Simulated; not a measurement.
**The hydrogen on a lattice site H_F in YF3 (Pnma) at charge 0**

Aim: the structure, spin and electronic states of H_F in YF3 (Pnma) with charge 0. The model is a cell of 64 host atoms with 1 F taken out and 1 H put in.

Method: plane-wave PAW DFT, PBEsol; relaxation and single points of a defect supercell.

## (1) Starting point

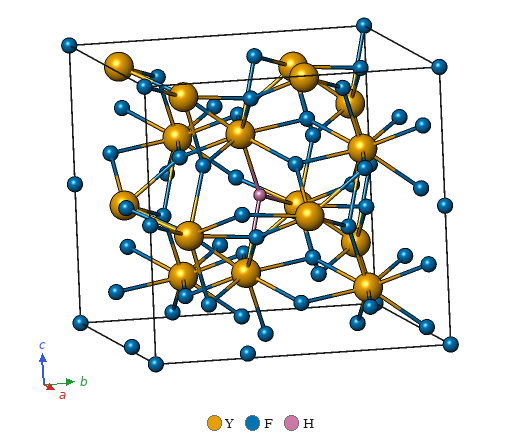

The cell as given, slightly off an axis (yttrium orange, fluorine blue, hydrogen pink). Bonds to atoms that aren't drawn are left out. Some periodic images of atoms are drawn too.

The cell holds 64 atoms: 16 Y, 47 F and 1 H. Cell: a = 9.320 Å, b = 9.320 Å, c = 8.738 Å, α = 90.0°, β = 90.0°, γ = 85.6°. It derives from YF3 (space group Pnma). Nearest the centre at fractional (0.363, 0.387, 0.545): H51 at 0.00 Å, Y37 at 2.28 Å, Y1 at 2.29 Å, Y5 at 2.50 Å, F15 at 2.57 Å, F31 at 2.57 Å, F41 at 2.76 Å, F58 at 2.76 Å.

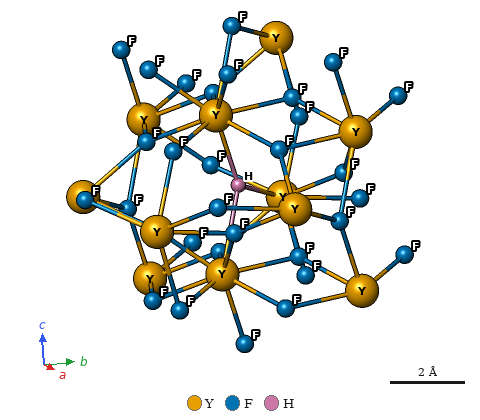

The atoms within 5 Å of the centre.

Structure file:

```xyz
64
Lattice="6.3310 6.8394 0.0000 -6.3310 6.8394 0.0000 0.0000 0.0000 8.7381" Properties=species:S:1:pos:R:3 pbc="T T T"
Y    -2.3368    5.1295    4.1010
Y     3.9943    5.1295    4.1010
Y    -0.8287    1.7098    1.9165
Y    -0.8287    8.5492    1.9165
Y     0.8287    5.1295    2.4525
Y     0.8287   11.9689    2.4525
Y    -3.9943    8.5492    0.2680
Y     2.3368    8.5492    0.2680
F     1.0450    2.9878    1.6515
F     1.0450    9.8272    1.6515
F     2.1205    3.8515    3.8360
F     2.1205   10.6909    3.8360
F    -2.1205    7.2712    0.5330
F     4.2105    7.2712    0.5330
F    -1.0450    6.4075    2.7175
F     5.2860    6.4075    2.7175
F    -3.0192    8.5492    2.5753
F     3.3118    8.5492    2.5753
F    -0.1463    5.1295    0.3908
F    -0.1463   11.9689    0.3908
F     0.1463    1.7098    3.9782
F     0.1463    8.5492    3.9782
F    -3.3118    5.1295    1.7937
F     3.0192    5.1295    1.7937
F    -5.2860    7.2712    1.6515
F     1.0450    7.2712    1.6515
F    -4.2105    6.4075    3.8360
F     2.1205    6.4075    3.8360
F    -2.1205    2.9878    0.5330
F    -2.1205    9.8272    0.5330
F    -1.0450    3.8515    2.7175
F    -1.0450   10.6909    2.7175
Y    -2.3368    5.1295    8.4700
Y     3.9943    5.1295    8.4700
Y    -0.8287    1.7098    6.2855
Y    -0.8287    8.5492    6.2855
Y     0.8287    5.1295    6.8216
Y     0.8287   11.9689    6.8216
Y    -3.9943    8.5492    4.6370
Y     2.3368    8.5492    4.6370
F     1.0450    2.9878    6.0206
F     1.0450    9.8272    6.0206
F     2.1205    3.8515    8.2051
F     2.1205   10.6909    8.2051
F    -2.1205    7.2712    4.9020
F     4.2105    7.2712    4.9020
F    -1.0450    6.4075    7.0865
F     5.2860    6.4075    7.0865
F    -3.0192    8.5492    6.9444
F     3.3118    8.5492    6.9444
H    -0.1463    5.1295    4.7598
F    -0.1463   11.9689    4.7598
F     0.1463    1.7098    8.3472
F     0.1463    8.5492    8.3472
F    -3.3118    5.1295    6.1627
F     3.0192    5.1295    6.1627
F    -5.2860    7.2712    6.0206
F     1.0450    7.2712    6.0206
F    -4.2105    6.4075    8.2051
F     2.1205    6.4075    8.2051
F    -2.1205    2.9878    4.9020
F    -2.1205    9.8272    4.9020
F    -1.0450    3.8515    7.0865
F    -1.0450   10.6909    7.0865
```

Known beforehand: the electronic dielectric constant, (2.82, 2.74, 2.68), and the static one, (10.04, 9.91, 15.72), from a response run on this crystal (DFPT, PBEsol) at that run's own cell.

The cell's shortest repeat is 8.7 Å.

## (2) Relaxing the atoms, PBEsol

Random displacements of about 0.05 Å break the site symmetry at the start, so that the relaxation can reach a distorted minimum if there is one. Forces are taken at one point at (¼, ¼, ¼).

q0.relax/input.yaml reads:

```yaml
crystal:
  lattice:
    - [6.33103595, 6.83936158, 0.0]
    - [-6.33103595, 6.83936158, 0.0]
    - [0.0, 0.0, 4.36903083]
  atoms:
    - { symbol: "Y", position: [0.19045052, 0.55954948, 0.93865484] }
    - { symbol: "Y", position: [0.69045052, 0.05954948, 0.93865484] }
    - { symbol: "Y", position: [0.05954948, 0.19045052, 0.43865484] }
    - { symbol: "Y", position: [0.55954948, 0.69045052, 0.43865484] }
    - { symbol: "Y", position: [0.44045052, 0.30954948, 0.56134516] }
    - { symbol: "Y", position: [0.94045052, 0.80954948, 0.56134516] }
    - { symbol: "Y", position: [0.30954948, 0.94045052, 0.06134516] }
    - { symbol: "Y", position: [0.80954948, 0.44045052, 0.06134516] }
    - { symbol: F, position: [0.30095837, 0.13589913, 0.3780092] }
    - { symbol: F, position: [0.80095837, 0.63589913, 0.3780092] }
    - { symbol: F, position: [0.44904163, 0.11410087, 0.8780092] }
    - { symbol: F, position: [0.94904163, 0.61410087, 0.8780092] }
    - { symbol: F, position: [0.36410087, 0.69904163, 0.1219908] }
    - { symbol: F, position: [0.86410087, 0.19904163, 0.1219908] }
    - { symbol: F, position: [0.38589913, 0.55095837, 0.6219908] }
    - { symbol: F, position: [0.88589913, 0.05095837, 0.6219908] }
    - { symbol: F, position: [0.38655222, 0.86344778, 0.58945129] }
    - { symbol: F, position: [0.88655222, 0.36344778, 0.58945129] }
    - { symbol: F, position: [0.36344778, 0.38655222, 0.08945129] }
    - { symbol: F, position: [0.86344778, 0.88655222, 0.08945129] }
    - { symbol: F, position: [0.13655222, 0.11344778, 0.91054871] }
    - { symbol: F, position: [0.63655222, 0.61344778, 0.91054871] }
    - { symbol: F, position: [0.11344778, 0.63655222, 0.41054871] }
    - { symbol: F, position: [0.61344778, 0.13655222, 0.41054871] }
    - { symbol: F, position: [0.11410087, 0.94904163, 0.3780092] }
    - { symbol: F, position: [0.61410087, 0.44904163, 0.3780092] }
    - { symbol: F, position: [0.13589913, 0.80095837, 0.8780092] }
    - { symbol: F, position: [0.63589913, 0.30095837, 0.8780092] }
    - { symbol: F, position: [0.05095837, 0.38589913, 0.1219908] }
    - { symbol: F, position: [0.55095837, 0.88589913, 0.1219908] }
    - { symbol: F, position: [0.19904163, 0.36410087, 0.6219908] }
    - { symbol: F, position: [0.69904163, 0.86410087, 0.6219908] }
  supercell: [1, 1, 2]
  defects: [{ substitution: { at: 50, symbol: H } }]
basis:
  ecutwfc: 420
  xc_grid: 2
hamiltonian:
  xc: pbesol
kpoints:
  mp_grid: { grid: [1, 1, 1], shift: [0.25, 0.25, 0.25] }
scf:
  occupations: { method: fixed }
  max_iter: 100
output:
  forces: true
  charged_corrections: { epsilon: [2.82, 2.74, 2.68], static_epsilon: [10.04, 9.91, 15.72] }
relax:
  f_tol: 0.02
  max_steps: 80
  random_displacement: { amplitude: 0.05, seed: 4977 }
checkpoint:
  write: "../q0.relax.run"
  compress: false
  write_wavefunctions: true
  write_every: 100000
```

Run with:

```
$ dft run input.yaml --threads 4 --pin off --max-ram 7536MiB --backend cpu --events-out ev --progress --plain --runs-dir out
```

Numbers of over 12 decimals in the logs are rounded to 6 here.

The program printed:

```text
[... repeated set-up lines and file paths are left out, and long positions are rounded to six places ...]
Engine: dft, aarch64-unknown-linux-gnu
Pseudopotentials: kind: paw
Pseudopotential: Y, paw, valence charge 11, recommended cutoff 420 eV (normal), Y.paw
Pseudopotential: F, paw, valence charge 7, recommended cutoff 420 eV (normal), F.paw
Pseudopotential: H, paw, valence charge 1, recommended cutoff 420 eV (normal), H.paw
Functional definition: PBEsol
  exchange = pbesol_x
  correlation = pbesol_c
Crystal: 64 atoms, lattice volume = 756.720 Å³
Basis set: ecut = 420 eV, 14795 PW (Γ), exchange–correlation on 128×128×120 points (8 copies of the dense FFT grid, shifted against one another)
Bands: 317, of which v1, the nominal top of the filled ones, is band 253 counted from 1 (252 counted from 0)
Symmetry: 1 space group operations
k-points: 1
Non-local potential: Y, projectors of the file, l = 0: 3, l = 1: 2, l = 2: 2, l = 3: 1
Non-local potential: F, projectors of the file, l = 0: 2, l = 1: 2, l = 2: 1
Non-local potential: H, projectors of the file, l = 0: 2, l = 1: 1
PAW form: soft (Blöchl's): semilocal exchange-correlation on the pseudo side does not see the compensation charge
PAW frozen core: Y, regenerated for the run's functional, and the local potential with it (the file was generated under x = pbe(κ = 0.804, μ = 0.219515), c = pbe(β = 0.066725))
PAW frozen core: F, regenerated for the run's functional, and the local potential with it (the file was generated under x = pbe(κ = 0.804, μ = 0.219515), c = pbe(β = 0.066725))
PAW one-centre angular grid: Y, 590 points (default); XC on 64 Gauss nodes
PAW one-centre angular grid: F, 110 points (default); XC on 64 Gauss nodes
PAW one-centre angular grid: H, 110 points (default); XC on 64 Gauss nodes
Initial density: superposition of atomic densities (neutral atoms: chi_scale 0, normalization atom), corrected by the library's trained network
Initial wavefunctions: pseudopotential atomic-orbital guess
Functional: x = pbesol(κ = 0.804, μ = 0.123457), c = pbesol(β = 0.046)
SCF iter   1: F=—  HF=-98486.891054 eV  |F-HF|=—  |Δ(HF+E_count)|=         —  Δρ=1.72e-2  dr2=1.41e0  ethr=1.77e-3  ⟨swp⟩=4.0  Hψ=870  notcnv=0  defer=62
preconditioner: auto → Resta (q_TF=auto, 2.551 Å⁻¹)  ε∞=3.8  [insulator: Δε(μ)=5.475 eV  Ē_g=17.524 eV  n_scr=218 (ndim 8)  ℏωp=29.4 eV  f_vac=0.031  ε∞_Penn≈3.8]
SCF iter   2: F=—  HF=-98486.506690 eV  |F-HF|=—  |Δ(HF+E_count)|=   3.84e-1  Δρ=2.94e-3  dr2=2.28e-2  ethr=2.79e-4  ⟨swp⟩=2.0  Hψ=482  notcnv=0  defer=62
SCF iter   3: F=—  HF=-98486.508006 eV  |F-HF|=—  |Δ(HF+E_count)|=   1.32e-3  Δρ=1.24e-3  dr2=6.50e-3  ethr=4.51e-6  ⟨swp⟩=2.0  Hψ=404  notcnv=0  defer=62
SCF iter   4: F=—  HF=-98486.511587 eV  |F-HF|=—  |Δ(HF+E_count)|=   3.58e-3  Δρ=2.45e-4  dr2=3.10e-4  ethr=1.29e-6  ⟨swp⟩=3.0  Hψ=516  notcnv=0  defer=62
SCF iter   5: F=—  HF=-98486.511650 eV  |F-HF|=—  |Δ(HF+E_count)|=   6.26e-5  Δρ=8.69e-5  dr2=3.97e-5  ethr=6.13e-8  ⟨swp⟩=2.0  Hψ=514  notcnv=0  defer=62
SCF iter   6: F=-98486.511666 eV  HF=-98486.511665 eV  |F-HF|=1.49e-6  |Δ(HF+E_count)|=   1.53e-5  Δρ=1.45e-5  dr2=1.74e-6  ethr=1.98e-9  ⟨swp⟩=4.0  Hψ=930  notcnv=0
SCF 1 converged in 6 iterations: F = -98486.511666 eV  dr2 = 1.74e-6
  greatest PAW one-centre occupation: 0.993 electrons in one spin orbital (limit 2), on the Y atom at site 37 (counted from 0), in its partial waves of l = 0
relax step   1: F+E_penalty+E_count = -98486.51166631 eV  Δ(F+E_penalty+E_count) = +0.000e0 eV  max|allowed force component| = 8.474e-1 eV/Å  Δτ_max = 0.0000 Å  (6 SCF iters, dr2 threshold 1.00e-5 eV, accepted)
[... the SCF cycles and remarks between the steps are left out from here to the last step ...]
relax step   2: F+E_penalty+E_count = -98486.95662454 eV  Δ(F+E_penalty+E_count) = -4.450e-1 eV  max|allowed force component| = 4.612e-1 eV/Å  Δτ_max = 0.1872 Å  (6 SCF iters, dr2 threshold 4.49e-5 eV, accepted)
relax step   3: F+E_penalty+E_count = -98487.16041655 eV  Δ(F+E_penalty+E_count) = -2.038e-1 eV  max|allowed force component| = 1.396e-1 eV/Å  Δτ_max = 0.1462 Å  (6 SCF iters, dr2 threshold 1.33e-5 eV, accepted)
relax step   4: F+E_penalty+E_count = -98487.16468825 eV  Δ(F+E_penalty+E_count) = -4.272e-3 eV  max|allowed force component| = 4.966e-2 eV/Å  Δτ_max = 0.0272 Å  (5 SCF iters, dr2 threshold 1.78e-6 eV, accepted)
SCF iter   1: F=—  HF=-98487.164682 eV  |F-HF|=—  |Δ(HF+E_count)|=         —  Δρ=3.80e-4  dr2=1.14e-3  ethr=2.32e-6  ⟨swp⟩=5.0  Hψ=575  notcnv=0  defer=62
SCF iter   2: F=—  HF=-98487.164394 eV  |F-HF|=—  |Δ(HF+E_count)|=   2.89e-4  Δρ=1.86e-4  dr2=2.87e-4  ethr=2.26e-7  ⟨swp⟩=2.0  Hψ=339  notcnv=0  defer=60
SCF iter   3: F=—  HF=-98487.164299 eV  |F-HF|=—  |Δ(HF+E_count)|=   9.43e-5  Δρ=4.24e-5  dr2=1.07e-5  ethr=5.68e-8  ⟨swp⟩=3.0  Hψ=450  notcnv=0  defer=58
SCF iter   4: F=—  HF=-98487.165352 eV  |F-HF|=—  |Δ(HF+E_count)|=   1.05e-3  Δρ=2.19e-5  dr2=2.37e-6  ethr=2.12e-9  ⟨swp⟩=2.0  Hψ=512  notcnv=0  defer=58
SCF iter   5: F=—  HF=-98487.165352 eV  |F-HF|=—  |Δ(HF+E_count)|=   4.23e-7  Δρ=4.68e-6  dr2=1.52e-7  ethr=4.69e-10  ⟨swp⟩=2.0  Hψ=401  notcnv=0  defer=58
SCF iter   6: F=-98487.165352 eV  HF=-98487.165352 eV  |F-HF|=1.95e-8  |Δ(HF+E_count)|=   4.39e-8  Δρ=2.47e-6  dr2=2.85e-8  ethr=1.98e-11  ⟨swp⟩=4.0  Hψ=827  notcnv=0
SCF 5 converged in 6 iterations: F = -98487.165352 eV  dr2 = 2.85e-8
relax step   5: F+E_penalty+E_count = -98487.16535172 eV  Δ(F+E_penalty+E_count) = -6.635e-4 eV  max|allowed force component| = 1.925e-2 eV/Å  Δτ_max = 0.0083 Å  (6 SCF iters, accepted)
NSCF: frozen V_eff on 1 k-points
the band table was solved once a step of the walk had ended and its energy, with any forces and stress, was formed, with the checks that follow a solve (1344 applications of the Hamiltonian). They found nothing against the state; [...]
SCF converged after 6 iterations
Free energy (F): -98487.165352 eV
Harris-Foulkes:  -98487.165352 eV  (|F-HF|=1.95e-8)
Internal energy: -98487.165352 eV  (E = F + TS)
E sigma→0 (E₀):  -98487.165352 eV
Fermi energy:    7.496905 eV
--- Per-component energies (eV) ---
  E_band       = -2578.740848
  E_kinetic    = 14606.613400
  E_local      = -32617.515530  (includes V_loc(G=0)·N_el)
  E_nonlocal   = 4283.619760
  E_hartree    = 11553.973575
  E_xc         = -6482.050536
  E_vxc        = -7989.125204  (∫ρ·V_xc dr)
  E_paw        = -53479.849966  (= ΣΔE_a)
  E_vpaw       = -3970.371131  (= ΣTr[D̂ρ^β])
  E_aug_tail   = 0.095106  (compensation charges beyond the density's cutoff)
  E_ewald      = -36356.426330
  E_core_change = 4.375168  (= ΣΔE_core)
  E_smearing   = -0.000000  (= −TS)
  E_closure    = -0.000000  (closes the sum)
  Σ components = -98487.165352   (vs F -98487.165352, Δ=0.00e0)
--- Forces (eV/Å), atoms counted from 1 ---
  atom   1  Y      0.00813267     0.00080428    -0.00157020
  atom   2  Y     -0.00837068    -0.00046162    -0.00157113
  [... 2 atoms left out ...]
  atom   5  Y     -0.00209354     0.00042272     0.00862516
  [... 5 atoms left out ...]
  atom  11  F     -0.00173613    -0.00147277    -0.00039229
  [... 3 atoms left out ...]
  atom  15  F     -0.00062848     0.00108199    -0.00114280
  [... 12 atoms left out ...]
  atom  28  F     -0.00139846     0.00138172     0.00038213
  [... 2 atoms left out ...]
  atom  31  F     -0.00083644    -0.00145373    -0.00113165
  [... 5 atoms left out ...]
  atom  37  Y     -0.00576994    -0.00008403    -0.00768343
  [... 3 atoms left out ...]
  atom  41  F     -0.00250772    -0.00239924    -0.00090288
  [... 9 atoms left out ...]
  atom  51  H      0.00756101    -0.00032082    -0.00211969
  [... 6 atoms left out ...]
  atom  58  F     -0.00215809     0.00340855    -0.00041564
  [... 6 atoms left out ...]
  max |Σ_I F_I| component: 1.33e-5 eV/Å
--- Band table (eV) ---
  k-point 0: bands = ["-33.0679", "-33.0570", "-33.0498", "-33.0478", [... 309 left out ...] "15.4745", "15.5116", "15.5308", "15.5575"]
--- Relaxed structure (5 steps of the walk, 5 accepted, 0 SCFs on fresh bases) ---
  F+E_penalty+E_count = -98487.16535172 eV   max|allowed force component| = 1.925e-2 eV/Å
  atoms:
    - { symbol: Y, position: [0.190275, 0.558983, 0.470239] }
    - { symbol: Y, position: [0.689678, 0.059616, 0.469318] }
    [... 2 atoms left out ...]
    - { symbol: Y, position: [0.439716, 0.309573, 0.280823] }
    [... 5 atoms left out ...]
    - { symbol: F, position: [0.448069, 0.114437, 0.439046] }
    [... 3 atoms left out ...]
    - { symbol: F, position: [0.385538, 0.550239, 0.313462] }
    [... 12 atoms left out ...]
    - { symbol: F, position: [0.634870, 0.301223, 0.439019] }
    [... 2 atoms left out ...]
    - { symbol: F, position: [0.199022, 0.363782, 0.313340] }
    [... 5 atoms left out ...]
    - { symbol: Y, position: [0.439358, 0.309921, 0.780189] }
    [... 3 atoms left out ...]
    - { symbol: F, position: [0.300404, 0.137347, 0.687679] }
    [... 9 atoms left out ...]
    - { symbol: H, position: [0.362234, 0.386999, 0.543434] }
    [... 6 atoms left out ...]
    - { symbol: F, position: [0.611934, 0.448845, 0.687639] }
    [... 6 atoms left out ...]
```

The job ended after 57 s (4 threads of Arm Neoverse V1, shared host; peak memory 1.6 GiB).

Relaxation path:

| step | energy less that of the first step (eV) | largest force component (eV/Å) |
| --- | --- | --- |
| 1 | 0.0000 | 0.8474 |
| 2 | -0.4450 | 0.4612 |
| 3 | -0.6488 | 0.1396 |
| 4 | -0.6530 | 0.0497 |
| 5 | -0.6537 | 0.0193 |

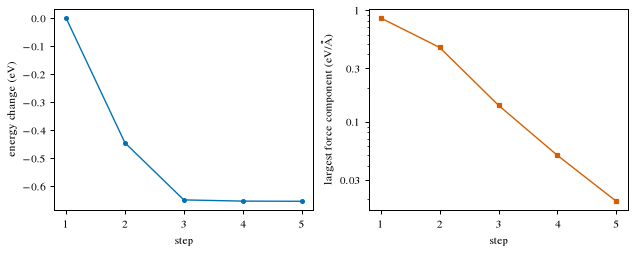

Energy and largest force along the relaxation.

The atoms that moved most (Å, from the sites as typed, ahead of the random displacement, the mean shift of all atoms taken out):

| atom | dx | dy | dz | length |
| --- | --- | --- | --- | --- |
| F15 | 0.008 | -0.003 | 0.021 | 0.022 |
| F31 | 0.007 | 0.003 | 0.020 | 0.021 |
| F58 | -0.007 | -0.011 | -0.013 | 0.018 |
| F41 | -0.007 | 0.011 | -0.012 | 0.018 |
| H51 | -0.005 | 0.000 | -0.012 | 0.013 |
| Y1 | 0.008 | 0.000 | 0.007 | 0.011 |
| F19 | -0.009 | 0.000 | 0.004 | 0.010 |
| F63 | 0.001 | 0.003 | -0.006 | 0.006 |

The largest force component ends at 0.0193 eV/Å, within the tolerance of 0.02 eV/Å. The energy fell by 0.65 eV, counted from the randomly displaced start.

Neighbours of H51 at the end:

| atom | distance (Å) |
| --- | --- |
| Y1 | 2.270 |
| Y37 | 2.288 |
| Y5 | 2.496 |
| F15 | 2.540 |
| F31 | 2.540 |
| F41 | 2.746 |
| F58 | 2.746 |
| F11 | 2.759 |
| F28 | 2.759 |
| F63 | 2.805 |
| F47 | 2.805 |

(Part 1 of 2 ends here.)

[Logs are printed without paths, hosts, clocks, repeated set-up lines and the standing remarks that a program may print on its own settings, such as how far it seeks lower states.]

[Hosts, paths, dates, database ids (printed as entryN), source tags and the programs' standing remarks are cut or masked in the printed files.]

[A defect's name tells the site on which it was built; relaxed atoms can leave that site.]

[For some hosts the program warned that the k-mesh of the response run may be too coarse for force constants and the static dielectric constant; such warnings are not shown here.]
